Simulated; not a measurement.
**Single-point calculation, with input and output: CH4N2S**

- system: CH4N2S, SMILES CS.N#N
- method: RHF-CCSD(T), frozen core/def2-TZVPPD

The geometry: rigid move from PBE0-D4/def2-TZVP.

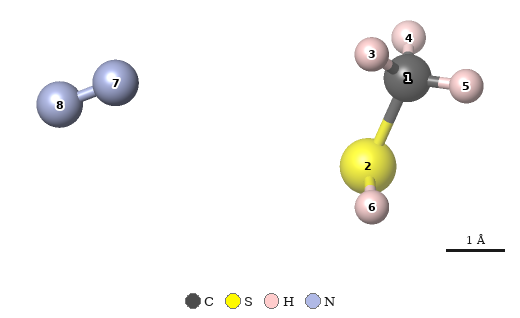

Figure 1. The structure as given in the input (ball-and-stick view, seen at a tilt; atoms are numbered from 1 in the order of the input). Bond lengths as drawn: C–H 1.09 Å, C–S 1.81 Å, H–S 1.34 Å and N–N 1.09 Å.

### Input file
```yaml
crystal:
  periodic: [false, false, false]
  atoms:
    - {symbol: C, position_ang: [-0.515851, 0.464270, -0.985738]}
    - {symbol: S, position_ang: [0.052842, -1.247051, -0.889159]}
    - {symbol: H, position_ang: [-0.245872, 1.023845, -0.091149]}
    - {symbol: H, position_ang: [-1.602805, 0.419341, -1.054952]}
    - {symbol: H, position_ang: [-0.132091, 0.961719, -1.875468]}
    - {symbol: H, position_ang: [1.366300, -0.982049, -0.818202]}
    - {symbol: N, position_ang: [0.876241, -0.116715, 4.282228]}
    - {symbol: N, position_ang: [0.876383, -0.924429, 5.013093]}
basis:
  gaussian: {orbitals: "def2-TZVPPD.json"}
correlation: {method: ccsd_t}
```

Command:
```bash
dft run in.yaml --threads 4 --pin off --events-out ev --progress --plain --max-ram 9574MiB
```

### What the program printed
```
Functional definition: HF
  name "HF"
  cite "Fock, Z. Phys. 61, 126 (1930) doi:10.1007/BF01340294"
  parent pbe
  exchange = exact_x
  correlation = 0
1352 factors; integrals over basis functions are off by at most 1.1e-3 eV
mean field evaluation 1: about -14875.9943 eV, gradient 2.2e1 eV
mean field evaluation 2: about -14876.2123 eV, gradient 2.2e1 eV
mean field evaluation 4: about -14877.6101 eV, gradient 2.8e0 eV
mean field evaluation 8: about -14877.6380 eV, gradient 1.6e-1 eV
mean field evaluation 16: about -14877.2144 eV, gradient 7.1e0 eV
mean field -14877.63823638 eV, -546.7431207615 hartree, gradient 1.0e-6 eV, S^2 0.000000; 0 other end points of the search recorded, 0 dependent functions left out
8 core orbitals not correlated: weight in the atoms' cores, before any rotation towards them, 1.000 or more for the frozen orbitals, at most 0.000 for the correlated occupied ones
reference -14877.63823638 eV, -546.7431207615 hartree; 12, 12 occupied and 210, 210 virtual orbitals, 1352 factors
second order -20.05067619 eV of doubles, -0.00000000 eV of singles
cycle   1  -20.22047747 eV  change   -1.7e-1 eV  update   1.0e-1
cycle   2  -20.83601302 eV  change   -6.2e-1 eV  update   3.1e-2
cycle   3  -20.94167144 eV  change   -1.1e-1 eV  update   1.3e-2
cycle   4  -20.94499052 eV  change   -3.3e-3 eV  update   3.0e-3
cycle   5  -20.94626210 eV  change   -1.3e-3 eV  update   8.1e-4
cycle   6  -20.94641286 eV  change   -1.5e-4 eV  update   2.2e-4
cycle   7  -20.94650342 eV  change   -9.1e-5 eV  update   6.3e-5
cycle   8  -20.94653859 eV  change   -3.5e-5 eV  update   2.1e-5
cycle   9  -20.94653477 eV  change    3.8e-6 eV  update   7.0e-6
```

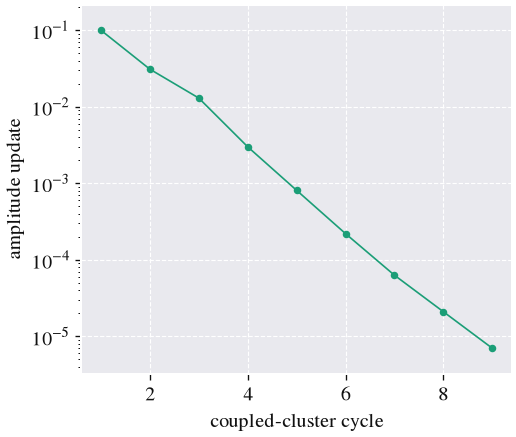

Figure 2. Convergence of the coupled-cluster equations: amplitude update against the coupled-cluster cycle. The residual falls at every step.

```
perturbative correction -0.93313340 eV, -0.0342920201 hartree
Total energy: -14899.51790455 eV, -547.5471837362 hartree
```

### Summary

```csv
quantity,value
outcome,converged
total energy,−14899.5179 eV
mean-field energy,−14877.6382 eV
CCSD correlation,−20.9465 eV
(T) correction,−0.9331 eV
T1 diagnostic,0.011
SCF solution under orbital rotations,stable
hardware,"4 threads of Intel Xeon @ 2.50GHz, 31 GiB of memory available, shared host"
wall time,47 s (CPU time 3 min)
peak memory,4 GiB
```
